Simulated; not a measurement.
# Cu3Au (Pm-3m): phonon-mediated transition temperature, part 2 of 2

Wanted: λ, ω_log and Tc of Cu3Au (Pm-3m). The cell shown first is a relaxed one, from steps not shown here.

DFT PBE, scalar-relativistic, plane waves, PAW; PAW set soft_1.

So far, coupling constant λ: step 2 (coupling and resistivity: q 3×3×3, k 9×9×9, scattering …) 0.142; step 3 (k-mesh 8×8×8, scattering mesh 16×16×16, q mesh 4×4×4) 0.145. Also log mean phonon energy ħω_log (meV): step 2 13.3; step 3 13.3.

## Step 4: Resistivity: q 4×4×4, k 12×12×12, scattering 20×20×20

The next rung changes the k mesh of the density and its response; the scattering mesh, which samples the Fermi surface.

Input file input.yaml:

```yaml
crystal:
  lattice:
    - [3.7827406814, 0.0, 0.0]
    - [0.0, 3.7827406814, 0.0]
    - [0.0, 0.0, 3.7827406814]
  atoms:
    - { symbol: Cu, position: [0.0, 0.5, 0.5] }
    - { symbol: Cu, position: [0.5, 0.0, 0.5] }
    - { symbol: Cu, position: [0.5, 0.5, 0.0] }
    - { symbol: Au, position: [0.0, 0.0, 0.0] }
kpoints:
  mp_grid: { grid: [12, 12, 12] }
hamiltonian:
  xc: pbe
  pseudopotentials: { kind: paw, paw: { folder: soft_1 } }
scf:
  occupations: { method: methfessel_paxton, width: 0.2 }
output:
  eigenvalues: true
phonons:
  method: dfpt
  qmesh: [4, 4, 4]
  temperatures: { t_max: 1000, t_step: 50 }
  qpath:
    path:
      - [[0.0, 0.0, 0.0], [0.0, 0.5, 0.0], [0.5, 0.5, 0.0], [0.0, 0.0, 0.0], [0.5, 0.5, 0.5], [0.0, 0.5, 0.0]]
      - [[0.5, 0.5, 0.5], [0.5, 0.5, 0.0]]
    npoints: 6
  electrical_resistivity:
    mesh: [20, 20, 20]
    temperatures: [20.0, 50.0, 80.0, 100.0, 150.0, 200.0, 273.0, 300.0, 400.0, 500.0, 600.0, 800.0]
  superconductivity: { mesh: [20, 20, 20] }
```

Started as:

```console
dft run input.yaml --threads 16 --pin off --max-ram 92160MiB --backend cuda --events-out ev --progress --plain --runs-dir out --max-vram 78GiB
```

Numbers of over 12 decimals in the logs are rounded to 6 here.

Log:

```text
[...]
Crystal: 4 atoms, lattice volume = 54.128 Å³
Basis set: ecut = 420 eV, 1021 PW (Γ), exchange–correlation on 54×54×54 points (8 copies of the dense FFT grid, shifted against one another)
Bands: 46, of which v1, the nominal top of the filled ones, is band 38 counted from 1 (37 counted from 0)
Symmetry: 48 space group operations
k-points: 84 of 1728
[...]
SCF iter   1: F=—  HF=-33032.539071 eV  |F-HF|=—  |Δ(HF+E_count)|=         —  Δρ=1.86e-1  dr2=3.23e1  ethr=3.10e-3  ⟨swp⟩=5.1  Hψ=12416  notcnv=0
[...]
SCF iter   2: F=—  HF=-33028.873818 eV  |F-HF|=—  |Δ(HF+E_count)|=    3.67e0  S|Δr|=    0.00e0  Δρ=1.01e-1  dr2=1.04e1  ethr=3.10e-3  ⟨swp⟩=2.2  Hψ=7188  notcnv=0  defer=140
[...]
SCF iter  13: F=-33026.925223 eV  HF=-33026.925223 eV  |F-HF|=1.46e-11  |Δ(HF+E_count)|=    0.00e0  S|Δr|=    0.00e0  Δρ=7.74e-8  dr2=1.64e-12  ethr=1.00e-12  ⟨swp⟩=10.6  Hψ=18507  notcnv=0
SCF 1 converged in 13 iterations: F = -33026.925223 eV  dr2 = 1.64e-12
[...]
SCF iter   3: F=-33026.925223 eV  HF=-33026.925223 eV  |F-HF|=0.00e0  |Δ(HF+E_count)|=    0.00e0  S|Δr|=    0.00e0  Δρ=1.89e-7  dr2=8.79e-12  ethr=1.00e-12  ⟨swp⟩=3.1  Hψ=11096  notcnv=0
SCF 2 converged in 3 iterations: F = -33026.925223 eV  dr2 = 8.79e-12
[...]
NSCF: frozen V_eff on 84 k-points, pencils in batches of 32, up to order 184
[...]
NSCF: frozen V_eff on 84 k-points
[...]
SCF 3 converged in 13 iterations: F = -33026.925223 eV  dr2 = 1.66e-12
[...]
SCF converged after 13 iterations
[...]
vibrations of 64 cells: unjudged by the run; compare a larger repeat
[...]
--- Superconductivity: potentials and phonons of a 4×4×4 supercell ---
           mesh         λ    ħω_log (meV)  μ* declared at (meV)
       20×20×20    0.1528          13.242               15.547
       10×10×10    0.1634          13.317               15.564
          5×5×5    0.4550          13.598               15.531
  λ by the species' shares of the modes' patterns: Cu 0.1051, Au 0.0477
[...]
0.08      0.000         0.000    none_found    none_found    none_found    none_found     none_found
      0.10      0.000         0.000    none_found    none_found    none_found    none_found     none_found
      0.12      0.000         0.000    none_found    none_found    none_found    none_found     none_found
      0.13      0.000         0.000    none_found    none_found    none_found    none_found     none_found
      0.14          -             -    none_found    none_found    none_found    none_found     none_found
      0.16          -             -    none_found    none_found    none_found    none_found     none_found
      0.20          -             -    none_found    none_found    none_found    none_found     none_found
  none_found: no transition down to 0.1 K
[...]
vibrations of 64 cells: unjudged by the run; compare a larger repeat
[...]
```

Wall time 1.7 min (1 × NVIDIA GB200 with 16 threads of Arm Neoverse V2, shared host); peak memory 12 GiB; 12 min of CPU time.

This step gave:

- zero point energy: 0.1004 eV/cell
- highest frequency, solved or plainly interpolated: 216.0 cm⁻¹
- Debye temperature (second moment): 266 K
- resistivity at 300 K: 4.015 μΩ cm
- coupling constant λ: 0.1528
- density of states at the Fermi level: 0.5816 states/eV a spin and cell
- log mean phonon energy ħω_log: 13.24 meV
- transport coupling constant λ_tr: 0.1595, 0.1595, 0.1595 (xx, yy, zz)
- Drude plasma energy: 6.643, 6.643, 6.643 eV (xx, yy, zz)
- resistivity times mean free path: 11.09, 11.09, 11.09 × 10⁻¹⁶ Ω m² (xx, yy, zz)
- second-moment phonon energy ħω₂: 15.55 meV

An empty cell: under 1 mK by a formula, or no transition down to the floor of the Eliashberg search. Transition temperatures:

```csv
μ*,McMillan Tc (K),Allen–Dynes Tc (K)
0.08,-,-
0.1,-,-
0.12,-,-
0.13,-,-
0.14,-,-
0.16,-,-
0.2,-,-
```

The Eliashberg function α²F has structure finer than the step of the table below, so its rows give means over 1 meV, whole bins alone (the curve runs from 0.105 to 26.8 meV). Peaks (meV: height): α²F 8.5: 0.0624, 12.5: 0.155, 18.6: 0.0829, 20.0: 0.146, 24.0: 0.111; α²F tr 8.5: 0.0897, 12.5: 0.149, 20.0: 0.165, 24.2: 0.0927.

The Eliashberg function α²F by phonon energy; means over each step:

```csv
phonon energy (meV),α²F,α²F tr
1,1.3e-4,5.2e-5
2,9.0e-4,4.4e-4
3,0.00183,0.00103
4,0.00300,0.00189
5,0.00479,0.00356
6,0.00739,0.00641
7,0.0118,0.0122
8,0.0296,0.0381
9,0.0544,0.0705
10,0.0383,0.0520
11,0.0517,0.0608
12,0.120,0.123
13,0.100,0.102
14,0.0573,0.0628
15,0.0196,0.0170
16,0.0170,0.0139
17,0.0356,0.0425
18,0.0590,0.0613
19,0.0741,0.0774
20,0.112,0.118
21,0.0665,0.0574
22,0.0174,0.0128
23,0.0627,0.0497
24,0.0992,0.0832
25,0.0448,0.0426
26,0.0157,0.0188
```

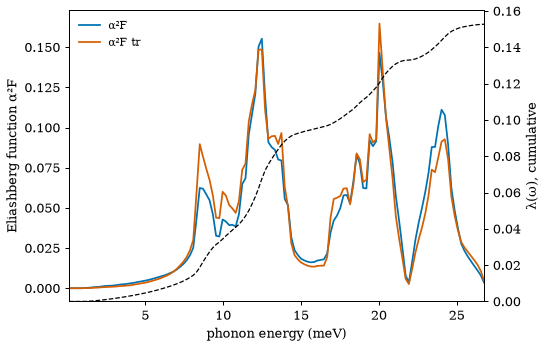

Eliashberg function α²F against phonon energy. The dashed line is the running λ.

The Eliashberg function α²F has structure finer than the step of the table below, so its rows give means over 1 meV, whole bins alone (the curve runs from 0.105 to 26.8 meV). Peaks (meV: height): α²F 8.5: 0.0624, 12.5: 0.155, 18.6: 0.0829, 20.0: 0.146, 24.0: 0.111; Cu 12.5: 0.0811, 18.6: 0.081, 20.0: 0.144, 24.0: 0.0948; Au 8.5: 0.0446, 12.3: 0.0753, 24.2: 0.0165.

Table of Eliashberg function α²F by phonon energy; means over each step:

```csv
phonon energy (meV),α²F,Cu,Au
1,1.3e-4,7.6e-5,7.6e-5
2,9.0e-4,4.6e-4,4.8e-4
3,0.00183,8.8e-4,9.4e-4
4,0.00300,0.00142,0.00156
5,0.00479,0.00223,0.00256
6,0.00739,0.00331,0.00406
7,0.0118,0.00498,0.00684
8,0.0296,0.0101,0.0196
9,0.0544,0.0155,0.0389
10,0.0383,0.0194,0.0189
11,0.0517,0.0304,0.0214
12,0.120,0.0620,0.0581
13,0.100,0.0691,0.0313
14,0.0573,0.0478,0.00952
15,0.0196,0.0186,0.00105
16,0.0170,0.0157,0.00132
17,0.0356,0.0339,0.00172
18,0.0590,0.0573,0.00171
19,0.0741,0.0725,0.00164
20,0.112,0.110,0.00241
21,0.0665,0.0633,0.00311
22,0.0174,0.0155,0.00186
23,0.0627,0.0551,0.00760
24,0.0992,0.0844,0.0147
25,0.0448,0.0372,0.00759
26,0.0157,0.0127,0.00299
```

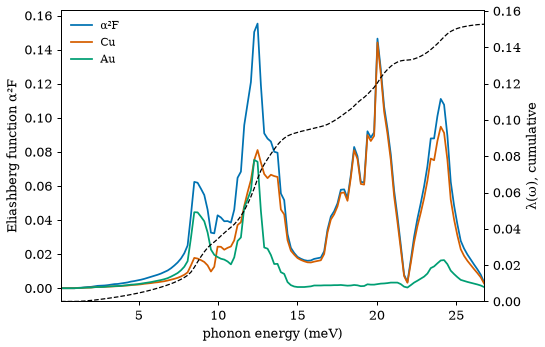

Eliashberg function α²F against phonon energy. The dashed line is the running λ.

## Step 5: Results

* meshes: q 4×4×4, k 12×12×12, scattering 20×20×20
* coupling constant λ: 0.153
* log mean phonon energy ħω_log: 13.2 meV

**Reading.** In the last run (PBE, q 4×4×4, k 12×12×12, scattering 20×20×20), with λ = 0.15 and ħω_log = 13.2 meV, Tc at μ* = 0.13 is under 1 mK by the formulas. In that run Allen and Dynes's formula gives no transition above 0.05 K at μ* = 0.10 or more. By the run's own test λ is not converged in the fine mesh: it moves by 7 % between the two finest, and by up to 29 % in the other runs. The run's transport test calls it not converged in the mesh; ρ(300 K) moves by 56 % in the component that moves most. Over the runs, λ takes the values 0.142, 0.145 and 0.153, in the order shown. No spin–orbit coupling, which matters for Au. μ* is a typed number, phonons are harmonic, and spin fluctuations are left out; with λ this near or under μ*(1 + 0.62 λ), the formulas give Tc only to its order of magnitude, or none.

[Logs are printed without paths, hosts, clocks, repeated set-up lines and the standing remarks that a program may print on its own settings, such as how far it seeks lower states.]

[Hosts, paths, dates, database ids (printed as entryN), source tags and the programs' standing remarks are cut or masked in the printed files.]
